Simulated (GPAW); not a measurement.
# VPbO3 (Pm-3m): the V K absorption edge, part 3 of 3

Aim: the near-edge shape at the V K edge of VPbO3 (Pm-3m), and what the core hole does to it.

GPAW 26.7.0; X-ray absorption from dipole matrix elements to empty bands, plane-wave PAW LDA+U.

So far. Step 4 (Supercell without a hole, the energy reference): The time allowed ran out, so this step gives no result. Step 5 (Spectrum with XCH, V atom 2): Main maxima below 30 eV (height): 4.0 eV (0.40), 14.0 eV (2.74), 20.6 eV (3.38) and 28.2 eV (2.71). A K edge sees empty p states. The first eV above the zero hold little dipole weight, as the lowest empty bands are of d character; the main edge, of 4p character, rises through 0.6 near 11 eV above the zero.

### Step 7. Spectrum with XCH, V atom 2

A smaller cell brings the holes closer; here they are 3.9 Å apart.

Changed against the first core-hole run: supercell atoms from 20 to 5; the field's mesh follows (5×5×5 to 6×6×6).

File xas.py:

```python
import numpy as np
from ase import Atoms
from ase.parallel import parprint, paropen
from gpaw import GPAW, PW, FermiDirac, Mixer, MixerDif, setup_paths
from gpaw.test import gen
setup_paths.insert(0, '.')
gen('V', name='fch1s', xcname='LDA', corehole=(1, 0, 1), write_xml=True)
from gpaw.mpi import world
world.barrier()

atoms = Atoms('PbVO3',
    cell=[[3.932572, 0, 0],
     [0, 3.932572, 0],
     [0, 0, 3.932572]],
    scaled_positions=[[0, 0, 0],
     [0.5, 0.5, 0.5],
     [0.5, 0, 0.5],
     [0.5, 0.5, 0],
     [0, 0.5, 0.5]],
    magmoms=[0.0, 2.0, 0.0, 0.0, 0.0],
    pbc=True)
atoms.calc = calc = GPAW(legacy_gpaw=True, mode=PW(500), xc='LDA', setups={'V': ':d,3.3', 1: 'fch1s:d,3.3'},
    kpts={'size': (6, 6, 6), 'gamma': True}, occupations=FermiDirac(0.1),
    charge=-1, mixer=MixerDif(0.05, 8, 50), maxiter=150,
    convergence={'density': 0.0001}, txt='scf.txt')
energy = atoms.get_potential_energy() + calc.get_reference_energy()
ef = calc.get_fermi_level()
out = dict(energy=energy, fermi=ef, forces=atoms.get_forces().tolist(), magmoms=atoms.get_magnetic_moments().tolist())
parprint(f'all-electron energy {energy:.4f} eV, Fermi level {ef:.4f} eV')
ev = np.array([[calc.get_eigenvalues(k, s) for k in range(len(calc.get_ibz_k_points()))] for s in range(calc.get_number_of_spins())])
out['homo'], out['lumo'], out['counts'] = ev[ev < ef].max(), ev[ev > ef].min(), sorted(set((ev < ef).sum((0, 2)).tolist()))
out['filled'] = (ev[:, 0] < ef).sum(1).tolist()

from ase.units import Ha
from gpaw.xas import dipole_matrix_elements
nb = int(calc.get_number_of_electrons() / 2) + 44
top, nb = nb, nb + 8 + nb // 12
nscf = calc.fixed_density(kpts={'size': (7, 7, 7), 'gamma': True}, nbands=nb,
    convergence={'bands': top, 'eigenstates': 1e-5}, maxiter=60, txt='nscf.txt')
cell = atoms.cell.array
ops = [cell.T @ U.T @ np.linalg.inv(cell.T) for U in nscf.wfs.kd.symmetry.op_scc]
E = np.arange(-6, 34, 0.1)
fwhm = np.interp(E, [4, 25], [1.01, 3.5])
Y, X, zero, highest = 0, 0, 1e9, 1e9
for spin in range(nscf.get_number_of_spins()):
    wfs = nscf.wfs
    A = dipole_matrix_elements(wfs.setups[1])
    eps = np.zeros((wfs.kd.nibzkpts, nb))
    d = np.zeros((3, A.shape[1], wfs.kd.nibzkpts, nb), complex)
    for kpt in wfs.kpt_u:
        if kpt.s == spin and 1 in kpt.P_ani:
            eps[kpt.k] = kpt.eps_n * Ha
            d[:, :, kpt.k] = (kpt.weight * wfs.nspins / 2) ** 0.5 * np.inner(A, kpt.P_ani[1])
    world.sum(eps)
    world.sum(d)
    T = np.einsum('amkn,bmkn->abkn', d, d.conj()).real
    T = sum(np.einsum('ai,ijkn,bj->abkn', R, T, R) for R in ops) / len(ops)
    empty = eps > ef
    zero, highest = min(zero, eps[empty].min()), min(highest, eps[:, top - 1].min())
    lines = [(eps, T, empty)] if spin == 0 else lines + [(eps, T, empty)]
for eps, T, empty in lines:
    f = np.einsum('aakn->akn', T).reshape(3, -1)
    x = eps.ravel() - zero
    w = np.interp(x, E, fwhm) / 2.35482
    g = np.exp(-0.5 * ((E[:, None] - x) / w) ** 2) / (w * (2 * np.pi) ** 0.5)
    Y = Y + (f * empty.ravel()) @ g.T
    X = X + (f * ~empty.ravel()) @ g.T
out.update(E=E.round(2).tolist(), xas=Y.tolist(), xes=X.tolist(), zero=zero, valid=highest - zero, nk=len(eps), nb=nb)
for i in range(0, len(E), 10):
    parprint(f'{E[i]:7.2f}', *(f'{v:10.3e}' for v in Y[:, i]))
import json
with paropen('out.json', 'w') as f:
    json.dump(out, f)
```

Started as:

```console
> OMP_NUM_THREADS=1 mpirun -n 4 gpaw python xas.py
```

Numbers of over 12 decimals in the logs are rounded to 6 here.

The program printed:

```text
Input parameters:
  charge: -1
  convergence: {density: 0.0001}
  kpts: {gamma: True,
         size: (6, 6, 6)}
  maxiter: 150
  mixer: {backend: pulay,
          beta: 0.05,
          method: difference,
          nmaxold: 8,
          weight: 50}
  mode: {ecut: 500.0,
         name: pw}
  occupations: {fixmagmom: False,
                name: fermi-dirac,
                width: 0.1}
  setups: {1: fch1s:d,3.3,
[...]
3s:      -3.276604    -3.276952
3p:      -2.317330    -2.318136
3d:      -0.719610    -0.720213
*f:                   -0.024991
-------------------------------
all-electron energy -593412.2186 eV, Fermi level 6.3604 eV
  -6.00  1.069e-52  1.069e-52  1.069e-52
  -5.00  1.200e-39  1.200e-39  1.200e-39
  -4.00  6.079e-29  6.079e-29  6.079e-29
  -3.00  1.431e-20  1.431e-20  1.431e-20
[...]
32.00  8.789e-07  8.789e-07  8.789e-07
  33.00  8.279e-07  8.279e-07  8.279e-07
[key lines of the parts left out:]
Converged after 32 iterations.
Dipole moment: (-0.000000, -0.000000, 0.000000) |e|*Ang
Free energy:    -73.340207
Fermi level: 6.36044
```

It took 80 s on 4 MPI ranks of Arm Neoverse N1, shared host; peak memory 0.3 GiB.

These settings depart from the first run's and aren't meant as converged.

Against the first run the r.m.s. difference is 4 %. The highest intensity below 24 eV goes from 20.6 eV (3.38) to 20.7 eV (3.38).

| E (eV) | first run | this run |
| --- | --- | --- |
| -2.0 | 0.00 | 0.00 |
| -0.5 | 0.00 | 0.00 |
| 1.0 | 0.02 | 0.02 |
| 2.5 | 0.18 | 0.20 |
| 4.0 | 0.40 | 0.35 |
| 5.5 | 0.14 | 0.18 |
| 7.0 | 0.01 | 0.02 |
| 8.5 | 0.00 | 0.00 |
| 10.0 | 0.12 | 0.08 |
| 11.5 | 1.03 | 0.92 |
| 13.0 | 2.39 | 2.38 |
| 14.5 | 2.61 | 2.76 |
| 16.0 | 1.42 | 1.57 |
| 17.5 | 1.71 | 1.63 |
| 19.0 | 2.78 | 2.74 |
| 20.5 | 3.37 | 3.37 |
| 22.0 | 2.80 | 2.93 |
| 23.5 | 1.75 | 1.88 |
| 25.0 | 1.58 | 1.58 |
| 26.5 | 2.21 | 2.15 |
| 28.0 | 2.70 | 2.72 |
| 29.5 | 2.41 | 2.50 |
| 31.0 | 1.86 | 1.92 |

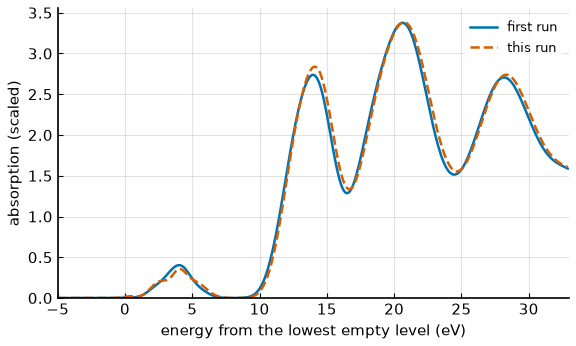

This run beside the first core-hole run.

### Step 8. What the core hole does

Both curves are counted from their own zero, so only the shift of weight within the empty states shows.

| E (eV) | no hole | XCH |
| --- | --- | --- |
| -2.0 | 0.00 | 0.00 |
| -1.0 | 0.00 | 0.00 |
| 0.0 | 0.01 | 0.01 |
| 1.0 | 0.01 | 0.02 |
| 2.0 | 0.12 | 0.12 |
| 3.0 | 0.28 | 0.26 |
| 4.0 | 0.34 | 0.40 |
| 5.0 | 0.23 | 0.24 |
| 6.0 | 0.05 | 0.08 |
| 7.0 | 0.00 | 0.01 |
| 8.0 | 0.00 | 0.00 |
| 9.0 | 0.05 | 0.01 |
| 10.0 | 0.36 | 0.12 |
| 11.0 | 1.12 | 0.61 |
| 12.0 | 1.99 | 1.52 |
| 13.0 | 2.49 | 2.39 |
| 14.0 | 2.25 | 2.74 |
| 15.0 | 1.40 | 2.25 |
| 16.0 | 1.10 | 1.42 |
| 17.0 | 1.58 | 1.41 |
| 18.0 | 2.27 | 2.09 |
| 19.0 | 2.85 | 2.78 |
| 20.0 | 3.18 | 3.27 |
| 21.0 | 2.97 | 3.33 |
| 22.0 | 2.27 | 2.80 |
| 23.0 | 1.63 | 2.04 |
| 24.0 | 1.45 | 1.57 |
| 25.0 | 1.70 | 1.58 |
| 26.0 | 2.17 | 1.96 |
| 27.0 | 2.56 | 2.44 |
| 28.0 | 2.64 | 2.70 |
| 29.0 | 2.39 | 2.58 |
| 30.0 | 2.04 | 2.21 |
| 31.0 | 1.80 | 1.86 |
| 32.0 | 1.69 | 1.67 |

With each curve scaled to its own mean, the area from −2 to 6 eV with the hole is 1.1 against 1.0, and the centre of weight from −1 to 20 eV moves by +0.2 eV (first and strongest maxima below 20 eV: 4.0 eV (0.34) and 13.2 eV (2.52) without the hole, 4.0 eV (0.40) and 14.0 eV (2.74) with it); the shape changes all the same, by 16 % r.m.s.

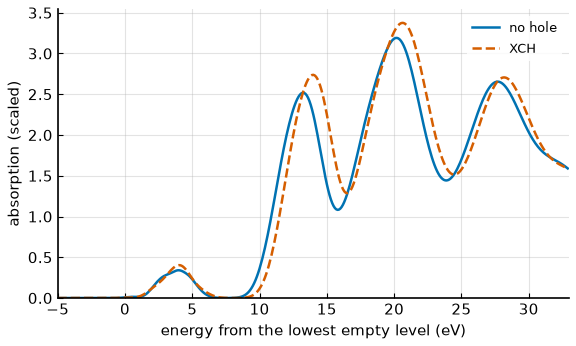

The V K edge with and without the core hole, each from its own zero; the highest intensity below 24 eV lies at 20.6 eV with the hole.

### Step 9. Results

```
absorber and edge             : V K, atom 2 of the ground-state input (counted from 1)
surroundings                  : 6 O at 1.97 Å (octahedral, site symmetry m-3m)
highest intensity below 24 eV : 20.6 eV above the zero, height 3.38
```

**Reading.** The V K edge of atom 2, with 6 O at 1.97 Å (octahedral, site symmetry m-3m), has its highest intensity of the first 24 eV at 20.6 eV above the zero, 3.4 times the mean level of the first 20 eV (Gaussian full width 1.01 eV up to 4 eV, rising linearly to 3.5 eV at 25 eV). With each curve scaled to its own mean, the area from −2 to 6 eV with the hole is 1.1 against 1.0, and the centre of weight from −1 to 20 eV moves by +0.2 eV (first and strongest maxima below 20 eV: 4.0 eV (0.34) and 13.2 eV (2.52) without the hole, 4.0 eV (0.40) and 14.0 eV (2.74) with it); the shape changes all the same, by 16 % r.m.s. A cell with holes 3.9 Å apart changes the curve by 4 % r.m.s. (3 % after the best shift). The strongest dipole feature below the main edge lies at 4.0 eV (height 0.40); the site has an inversion centre, so it comes from p states mixed with the neighbours' empty states, not from local p–d mixing. The hole lies in one spin channel, while the script sums the empty states of both and takes the lower zero; where the two channels are split, this blurs and shifts the curve. The unit cell's mesh shows no gap over 0.35 eV. That is right for a metallic compound; for a small-gap or correlated insulator it would be the fault of the functional or of the assumed magnetic order, and the hole would be screened too well. Quadrupole 1s→3d transitions, which feed the pre-edge, are not in the dipole spectrum. The spins start ferromagnetically in a simple order, which needn't be the measured one; gap and edge can depend on it. Lifetime broadening is put in by hand, and intensities beyond about 20 eV depend on it and on the partial waves. The structure is a computed Materials Project entry and may be a hypothetical form.

[Banner, clock and machine lines of the logs are left out without a mark of their own.]

[Logs are printed without paths, hosts, clocks, repeated set-up lines and the standing remarks that a program may print on its own settings, such as how far it seeks lower states.]

[Hosts, paths, dates, database ids (printed as entryN), source tags and the programs' standing remarks are cut or masked in the printed files.]

[Lists of maxima count a maximum above −3 eV only where it reaches 4 % of the highest in the window and stands out from its surroundings by 2 % of it (1.5 % where it reaches 55 %); shoulders and weaker maxima are passed over, and of the rest the first, up to two pre-edge ones and the few strongest are named.]
